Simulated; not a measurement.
# Atoms in SrTa₂O₆

SrTa₂O₆ in the orthorhombic space group Pnma, with a = 11.040 Å, b = 7.638 Å and c = 5.625 Å. Cell and atoms were relaxed with r²SCAN.

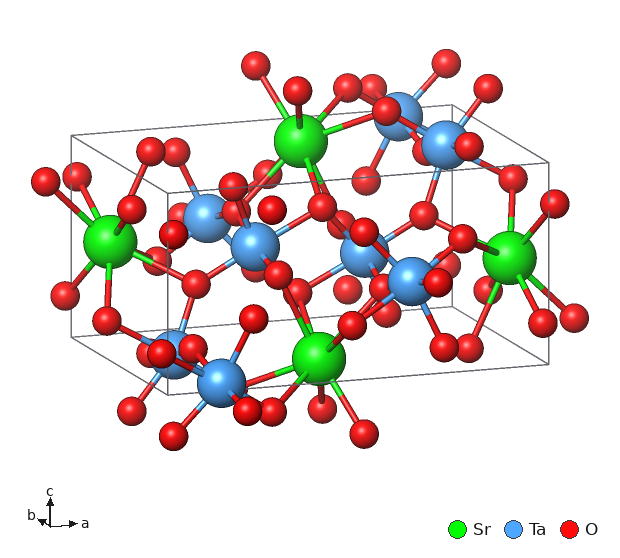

The frame is the conventional cell. Atoms beyond the cell are drawn where they complete the neighbours of those inside.

Each Sr has eight O neighbours, 2.54–2.70 Å away. Around each Ta lie six O, at the corners of a distorted octahedron, 1.91–2.12 Å away. The TaO₆ octahedra share edges and corners with one another. Taken together, the bonds run through the whole crystal in three dimensions.

The conventional cell holds 4 formula units in 474.3 Å³, which makes a density of 7.64 g/cm³. The run says nothing on whether this crystal structure is the stable one.

The run (cell relaxation, r2SCAN, SrTa2O6, 36 atoms, k-mesh 3×4×5, cutoff 500 eV) took 13 min on 4 threads of Arm Neoverse N1, shared host.
